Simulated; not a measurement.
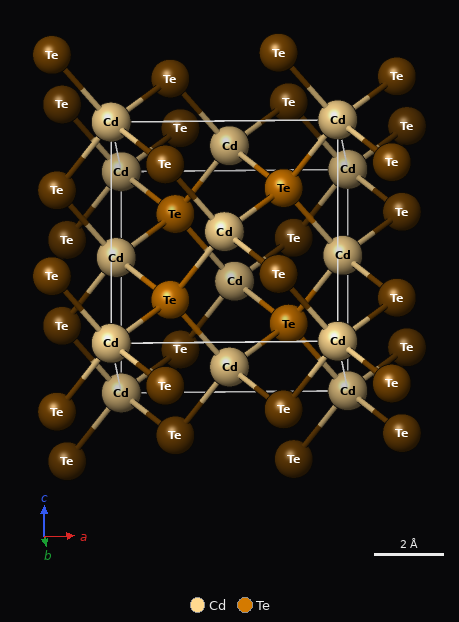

Figure 1. The input geometry (ball-and-stick view of the cell 4 times as large as that of the calculation, set on its symmetry axes, seen at an oblique angle; neighbours outside the cell are drawn fainter). Near neighbours in the crystal (not all of them lie inside the picture): Cd has 4 Te at 2.87 Å; Te has 4 Cd at 2.87 Å.

## Geometry relaxation, with input and output: CdTe

CdTe (F-43m, 2 atoms in the cell), computed with DFT PBE, scalar-relativistic, plane waves, PAW, no spin polarisation.

The structure derives from a Materials Project entry.

### Input file
```yaml
crystal:
  lattice:
    - [0.0, 3.3096311561, 3.3096311561]
    - [3.3096311561, 0.0, 3.3096311561]
    - [3.3096311561, 3.3096311561, 0.0]
  atoms:
    - { symbol: Cd, position: [0.0, 0.0, 0.0] }
    - { symbol: Te, position: [0.75, 0.75, 0.75] }
basis:
  ecutwfc: 420
kpoints:
  mp_grid: { grid: [10, 10, 10] }
hamiltonian:
  xc: pbe
scf:
  occupations: { method: gaussian, width: 0.02 }
output:
  forces: true
  stress: true
  eigenvalues: true
relax:
  adjacent_minimum: "off"
  f_tol: 0.005
  max_steps: 80
  cell: { stress_tol: 0.05 }
```

Hardware: 4 threads of Intel Xeon (Granite Rapids), 176 GiB of memory available, shared host.

Launch command:
```bash
dft run input.yaml --threads 4 --pin off --max-ram 8192MiB --backend cpu --events-out ev --progress --plain --runs-dir out
```

### Output
```
Engine: dft, x86_64-unknown-linux-gnu
Pseudopotentials: kind: paw
Pseudopotential: Cd, paw, valence charge 20, recommended cutoff 420 eV (normal), Cd.paw
Pseudopotential: Te, paw, valence charge 16, recommended cutoff 420 eV (normal), Te.paw
Functional definition: PBE
  parameter kappa = 0.804
  parameter beta = 0.06672455060314922
  exchange = pbe_x(kappa = kappa, mu = beta*pi^2/3)
  correlation = pbe_c(beta = beta)
Crystal: 2 atoms, lattice volume = 72.505 Å³
Basis set: ecut = 420 eV, 1411 PW (Γ), exchange–correlation on 64×64×64 points (8 copies of the dense FFT grid, shifted against one another)
Bands: 22, of which v1, the nominal top of the filled ones, is band 18 counted from 1 (17 counted from 0)
Symmetry: 24 space group operations
Space group: F-43m (ITA 216), of the structure as read, at distance tolerance 4.2e-5 Å
k-points: 47 of 1000 (time reversal used)
Non-local potential: Cd, projectors of the file, l = 0: 3, l = 1: 2, l = 2: 2, l = 3: 1
Non-local potential: Te, projectors of the file, l = 0: 2, l = 1: 2, l = 2: 2, l = 3: 2
PAW form: soft (Blöchl's): semilocal exchange-correlation on the pseudo side does not see the compensation charge
PAW one-centre angular grid: Cd, 590 points (default); XC on 64 Gauss nodes
PAW one-centre angular grid: Te, 590 points (default); XC on 64 Gauss nodes
Initial density: superposition of atomic densities (neutral atoms: chi_scale 0, normalization atom), corrected by the library's trained network
Initial wavefunctions: pseudopotential atomic-orbital guess
Functional: x = pbe(κ = 0.804, μ = 0.2195149727645171), c = pbe(β = 0.06672455060314922)
SCF iter   1: F=—  HF=-15235.340185 eV  |F-HF|=—  |Δ(HF+E_count)|=         —  Δρ=1.49e-3  dr2=4.12e-3  ethr=1.77e-3  ⟨swp⟩=6.2  Hψ=4928  notcnv=0
preconditioner: auto → none  [insulator: Δε(μ)=0.558 eV  Ē_g=11.162 eV  σ=0.020 eV  W_gap=1.00  n_scr=14 (ndim 8)  ℏωp=18.5 eV  f_vac=0.207  D(μ)=0.00/eV (n_scr^D=0)  ε∞_Penn≈3.7]
SCF iter   2: F=—  HF=-15235.339316 eV  |F-HF|=—  |Δ(HF+E_count)|=   8.69e-4  Δρ=5.49e-4  dr2=2.25e-4  ethr=1.14e-5  ⟨swp⟩=2.8  Hψ=2090  notcnv=0
SCF iter   3: F=—  HF=-15235.339377 eV  |F-HF|=—  |Δ(HF+E_count)|=   6.03e-5  Δρ=1.99e-4  dr2=3.07e-5  ethr=6.24e-7  ⟨swp⟩=3.0  Hψ=1985  notcnv=0
SCF iter   4: F=—  HF=-15235.339416 eV  |F-HF|=—  |Δ(HF+E_count)|=   3.89e-5  Δρ=8.98e-5  dr2=8.43e-6  ethr=8.54e-8  ⟨swp⟩=2.5  Hψ=1695  notcnv=0
SCF iter   5: F=—  HF=-15235.339431 eV  |F-HF|=—  |Δ(HF+E_count)|=   1.53e-5  Δρ=2.51e-5  dr2=5.49e-7  ethr=2.34e-8  ⟨swp⟩=2.0  Hψ=1457  notcnv=0
SCF iter   6: F=-15235.339433 eV  HF=-15235.339433 eV  |F-HF|=4.28e-8  |Δ(HF+E_count)|=   2.23e-6  Δρ=3.23e-6  dr2=9.39e-9  ethr=2.78e-10  ⟨swp⟩=7.1  Hψ=4807  notcnv=0
SCF 1 converged in 6 iterations: F = -15235.339433 eV  dr2 = 9.39e-9
  greatest PAW one-centre occupation: 1.000 electrons in one spin orbital (limit 2), on the Cd atom at site 0 (counted from 0), in its partial waves of l = 0
relax step   1: F+E_penalty+E_count = -15235.33943313 eV  Δ(F+E_penalty+E_count) = +0.000e0 eV  max|allowed force component| = 9.252e-17 eV/Å  Δτ_max = 0.0000 Å  P = -0.016 GPa  Ω = 72.505 Å³  (6 SCF iters, dr2 threshold 1.00e-7 eV, accepted)
Initial density: handed on by an earlier stage of this run
Initial wavefunctions: pseudopotential atomic-orbital guess (no wavefunctions were taken with the density)
iter 1 solved again at ethr=9.43e-8 eV; its pass at ethr=3.10e-3 eV (dr2=3.40e-5 eV) is discarded
SCF iter   1: F=—  HF=-15235.339431 eV  |F-HF|=—  |Δ(HF+E_count)|=         —  Δρ=3.13e-6  dr2=9.09e-9  ethr=9.43e-8  ⟨swp⟩=4.0  Hψ=7746  notcnv=0
eigensolver tolerance schedule: the retry pair's looser diagonalisation over-reported the residual by 3732.68 of it (diagonalisation noise at 0.13 of the residual, at the tolerance the schedule requests for it); recorded, not acted on — ethr = c·dr2/N_el stays at c = 1.0e-1
preconditioner: auto → none  [insulator: Δε(μ)=0.584 eV  Ē_g=11.148 eV  σ=0.020 eV  W_gap=1.00  n_scr=14 (ndim 8)  ℏωp=18.5 eV  f_vac=0.205  D(μ)=0.00/eV (n_scr^D=0)  ε∞_Penn≈3.8]
SCF iter   2: F=—  HF=-15235.339433 eV  |F-HF|=—  |Δ(HF+E_count)|=   2.52e-6  Δρ=1.81e-6  dr2=2.70e-9  ethr=2.53e-11  ⟨swp⟩=3.1  Hψ=2227  notcnv=0
SCF iter   3: F=—  HF=-15235.339433 eV  |F-HF|=—  |Δ(HF+E_count)|=   1.81e-8  Δρ=1.24e-6  dr2=1.10e-9  ethr=7.51e-12  ⟨swp⟩=3.0  Hψ=2176  notcnv=0
SCF iter   4: F=—  HF=-15235.339433 eV  |F-HF|=—  |Δ(HF+E_count)|=  2.53e-10  Δρ=2.42e-7  dr2=2.85e-11  ethr=3.07e-12  ⟨swp⟩=2.0  Hψ=1410  notcnv=0
SCF iter   5: F=-15235.339433 eV  HF=-15235.339433 eV  |F-HF|=1.82e-12  |Δ(HF+E_count)|=  3.46e-11  Δρ=9.63e-8  dr2=4.49e-12  ethr=1.00e-12  ⟨swp⟩=6.5  Hψ=4864  notcnv=0
SCF 2 converged in 5 iterations: F = -15235.339433 eV  dr2 = 4.49e-12
relax step   2: F+E_penalty+E_count = -15235.33943314 eV  Δ(F+E_penalty+E_count) = -8.964e-9 eV  max|allowed force component| = 8.327e-17 eV/Å  Δτ_max = 0.0000 Å  P = -0.015 GPa  Ω = 72.505 Å³  stress off target by 1.55e-2 GPa  SCF on the basis re-selected at this cell (its energy is not comparable with the rows above)  (5 SCF iters)
```

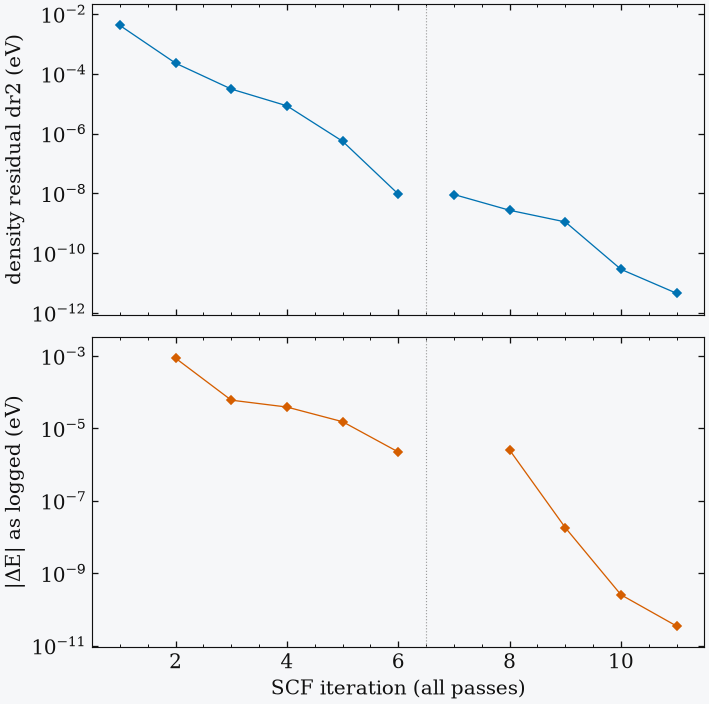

Figure 2. Convergence of the self-consistent field: density residual dr2 and size of the energy change against the SCF iteration. The dotted lines part the SCF passes of the relaxation: geometry steps, rejected trials and re-solves on a re-selected basis. The passes take 6 and 5 iterations.

```
basis re-selected at this cell: Δ(F+E_penalty+E_count) = -8.964e-9 eV, ΔP = +0.000 GPa vs the last step (what re-selecting the basis moved, of the pressure what is left beyond the Pulay correction that the steps carried, after the strain that the cell walked since its last selection, with what the two solves' SCF thresholds leave and, on support functions, any second-order correction that the steps lacked; it is no measure of the basis error at this ecutwfc). This SCF's stress stands 1.55e-2 GPa from its target on what of the cell is left free (relax.cell.stress_tol is 5.00e-2 GPa) and its largest allowed force component is 8.33e-17 eV/Å (relax.f_tol is 5.00e-3 eV/Å): within both
SCF converged after 5 iterations
Free energy (F): -15235.339433 eV
Harris-Foulkes:  -15235.339433 eV  (|F-HF|=1.82e-12)
Internal energy: -15235.339433 eV  (E = F + TS)
E sigma→0 (E₀):  -15235.339433 eV
Fermi energy:    6.887702 eV
--- Per-component energies (eV) ---
  E_band       = -815.331317
  E_kinetic    = 684.541708
  E_local      = -5556.590062  (includes V_loc(G=0)·N_el)
  E_nonlocal   = -276.747780
  E_hartree    = 2789.668013
  E_xc         = -300.455506
  E_vxc        = -324.981048  (∫ρ·V_xc dr)
  E_paw        = -8746.036232  (= ΣΔE_a)
  E_vpaw       = -920.890113  (= ΣTr[D̂ρ^β])
  E_aug_tail   = -0.000160  (compensation charges beyond the density's cutoff)
  E_ewald      = -3829.719413
  E_smearing   = -0.000000  (= −TS)
  E_closure    = 0.000000  (closes the sum)
  Σ components = -15235.339433   (vs F -15235.339433, Δ=0.00e0)
--- Forces (eV/Å), atoms counted from 1 ---
  atom   1  Cd    -0.00000000     0.00000000     0.00000000
  atom   2  Te     0.00000000     0.00000000    -0.00000000
  max |Σ_I F_I| component: 1.30e-16 eV/Å
--- Stress (GPa, compression-positive) ---
       -0.015478      -0.000000      -0.000000
        0.000000      -0.015478       0.000000
        0.000000       0.000000      -0.015478
  P = ⅓ Tr σ = -0.0155 GPa (-0.155 kbar)
--- Band table (eV; the first three rows and the last of 47) ---
  k-point 0: bands = ["-95.3809", "-56.4430", "-56.4430", "-56.4430", "-29.2950", "-29.2950", "-29.2950", "-29.2891", "-29.2891", "-4.2364", "-1.4844", "-1.4844", "-1.4844", "-1.2674", "-1.2674", "6.5952", "6.5952", "6.5952", "7.1795", "11.2494", "11.2494", "11.2494"]
  k-point 1: bands = ["-95.3809", "-56.4430", "-56.4430", "-56.4430", "-29.2950", "-29.2950", "-29.2950", "-29.2891", "-29.2891", "-4.2037", "-1.4783", "-1.4783", "-1.4575", "-1.2679", "-1.2679", "5.7007", "6.5161", "6.5161", "7.8990", "11.1849", "11.3789", "11.3789"]
  k-point 2: bands = ["-95.3808", "-56.4430", "-56.4430", "-56.4430", "-29.2950", "-29.2949", "-29.2949", "-29.2890", "-29.2890", "-4.1178", "-1.4633", "-1.4633", "-1.3717", "-1.2681", "-1.2681", "4.5686", "6.3264", "6.3264", "8.4095", "11.4629", "11.6510", "11.6510"]
  k-point 46: bands = ["-95.3808", "-56.4430", "-56.4430", "-56.4430", "-29.2951", "-29.2948", "-29.2945", "-29.2891", "-29.2888", "-3.7936", "-1.3802", "-1.3747", "-1.2972", "-1.2613", "-0.7887", "2.6967", "4.5572", "4.6823", "10.4423", "10.8527", "12.6105", "13.1661"]
--- Relaxed structure (1 steps of the walk, 1 accepted, 1 SCFs on fresh bases) ---
  F+E_penalty+E_count = -15235.33943314 eV   max|allowed force component| = 8.327e-17 eV/Å   (the final SCF, on the basis selected at the relaxed cell)
  cell:  # Å, volume = 72.5051 Å³
    - [0.0, 3.3096311561, 3.3096311561]
    - [3.3096311561, 0.0, 3.3096311561]
    - [3.3096311561, 3.3096311561, 0.0]
  atoms:
    - { symbol: Cd, position: [0.0, 0.0, 0.0] }
    - { symbol: Te, position: [0.75, 0.75, 0.75] }
```

### Trajectory as extended XYZ (Å, eV, eV/Å), 2 frames, from step=1 to step=2
```
2
Lattice="0.0000 3.3096 3.3096 3.3096 0.0000 3.3096 3.3096 3.3096 0.0000" Properties=species:S:1:pos:R:3:forces:R:3 step=1 energy=-15235.33943 pressure_GPa=-0.02
Cd    0.0000    0.0000    0.0000    0.0000   0.0000   0.0000
Te    4.9644    4.9644    4.9644    0.0000   0.0000   0.0000
2
Lattice="0.0000 3.3096 3.3096 3.3096 0.0000 3.3096 3.3096 3.3096 0.0000" Properties=species:S:1:pos:R:3:forces:R:3 step=2 energy=-15235.33943 pressure_GPa=-0.02
Cd    0.0000    0.0000    0.0000    0.0000   0.0000   0.0000
Te    4.9644    4.9644    4.9644    0.0000   0.0000   0.0000
```

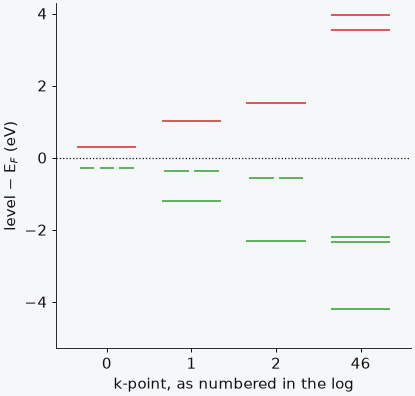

Figure 3. Kohn–Sham levels near the Fermi level (dotted) at the few k-points that the log prints; levels within 0.02 eV of each other stand side by side. Among these points the highest filled and lowest empty levels are 0.58 eV apart, which is the gap on the mesh.

### Summary

```tsv
quantity	value
outcome	converged
space group (tolerance 0.01 Å)	F-43m (216)
electrons treated	36
free energy	−15235.3394 eV
Fermi energy	6.888 eV
gap on the k-point mesh	0.58 eV
pressure	−0.02 GPa
final volume	72.51 Å³
largest force (length of the vector) at the end	under 0.001 eV/Å
final cell	a = 4.681 Å, b = 4.681 Å, c = 4.681 Å, α = 60.00°, β = 60.00°, γ = 60.00°
wall time	3.8 s (CPU time 13 s)
peak memory	0.48 GiB
```
